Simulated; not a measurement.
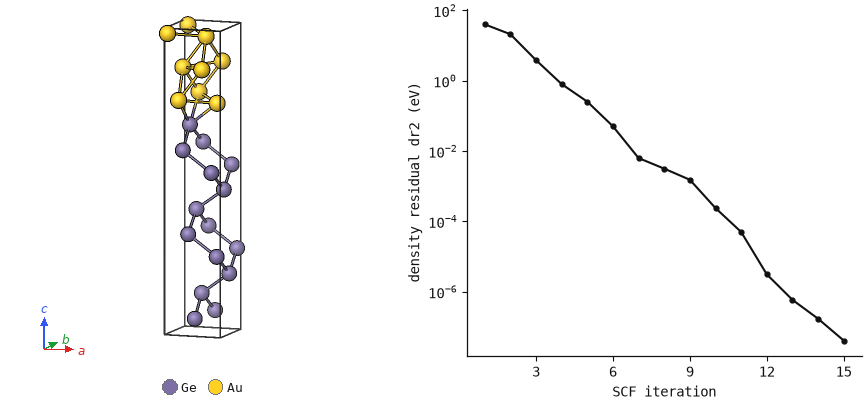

Beside the plot: the structure.

The plot shows the SCF iterations of a calculation: density residual dr2.

Ge$_{5}$Au$_{3}$ (interface cell, 16 atoms in the cell), run with an electronic-structure code.

```
crystal:
  lattice:
    - [3.9749643235, 0.0, 0.0]
    - [0.0, 3.9749643235, 0.0]
    - [0.0, 0.0, 20.7214665164]
  atoms:
    - { symbol: Ge, position: [0.5404410537, 0.0, 0.0574275919] }
    - { symbol: Ge, position: [-0.5161429953, -0.5, 0.1269252483] }
    - { symbol: Ge, position: [-0.025555172, -0.5, 0.1957849112] }
    - { symbol: Ge, position: [-1.0666265269, -1.0, 0.2635267261] }
    - { symbol: Ge, position: [-0.5763654656, -1.0, 0.3319572162] }
    - { symbol: Ge, position: [-1.6121906258, -1.5, 0.3997899645] }
    - { symbol: Ge, position: [-1.1218979515, -1.5, 0.4682182304] }
    - { symbol: Ge, position: [-2.1627985179, -2.0, 0.5359596992] }
    - { symbol: Ge, position: [-1.6721579394, -2.0, 0.6048082295] }
    - { symbol: Ge, position: [-2.728091375, -2.5, 0.6743170022] }
    - { symbol: Au, position: [-2.2413212387, -2.5, 0.7484928247] }
    - { symbol: Au, position: [-1.748052938, -2.0, 0.7669258848] }
    - { symbol: Au, position: [-2.8537832481, -2.5, 0.8605930868] }
    - { symbol: Au, position: [-2.3335834431, -2.0, 0.87113116] }
    - { symbol: Au, position: [-3.4395141665, -2.5, 0.9648132011] }
    - { symbol: Au, position: [-2.9462644111, -2.0, 0.9832363324] }
basis:
  ecutwfc: 420
kpoints:
  mp_grid: { grid: [9, 9, 2] }
hamiltonian:
  xc: lda
  hubbard: { sites: [{ species: Au, l: d, u_eff: 20.0 }] }
scf:
  occupations: { method: gaussian, width: 0.1 }
  max_iter: 60
output:
  forces: true
  eigenvalues: true
  stress: true
```

Command:
```bash
dft run input.yaml --threads 4 --pin off --max-ram 8192MiB --backend cpu --events-out ev --progress --plain --runs-dir out
```

**How did this run end?**

Converged, in 15 iterations. The residual falls at every step.

**Is anything amiss with this input?**

The input holds a fault (an enormous or negative U). The SCF closed all the same, which doesn't make the results meaningful for the real system.

Cost: the run behind this (16 atoms in its input) took 54 s on 4 threads of Intel Xeon 6975P-C (Granite Rapids), with a peak memory of 3 GiB. The host was shared, and the program was a development build.
